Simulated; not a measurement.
# 1T-NiS₂ monolayer: simulated valence spectra at two photon energies

1T-NiS₂ monolayer, a = 3.282 Å in the plane. A PBEsol calculation by the program (a plane-wave cutoff of 420 eV and 12 × 12 × 1 k-points). Each shell's density of states is weighted with its atomic cross section and its angular factor (linearly polarised light, analyser at 0°) and broadened (Gaussian of 0.35 eV, Lorentzian of 0.2 eV growing by 0.08 eV per eV of depth). Atoms further below the surface count less.

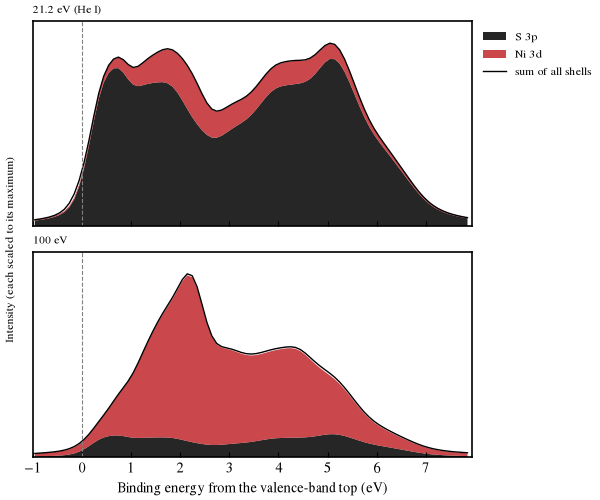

At 21.2 eV the plotted intensity is mainly S 3p (87 %) with Ni 3d (13 %). At 100 eV the plotted intensity is mostly Ni 3d (80 %) with S 3p (19 %). The share of Ni 3d grows the most on going to the higher photon energy. Deeper filled states (mostly S 3s, near 13.7 eV) aren't shown.

Kohn–Sham levels stand in for ionisation energies here, which is an approximation.

Measured cost: 7.5 s on 4 threads of Arm Neoverse V1, shared host (SCF, states at listed k-points, fields at the nuclei and DOS, PBEsol, spin-polarised, NiS2, 3 atoms, k-mesh 12×12×1, cutoff 420 eV).
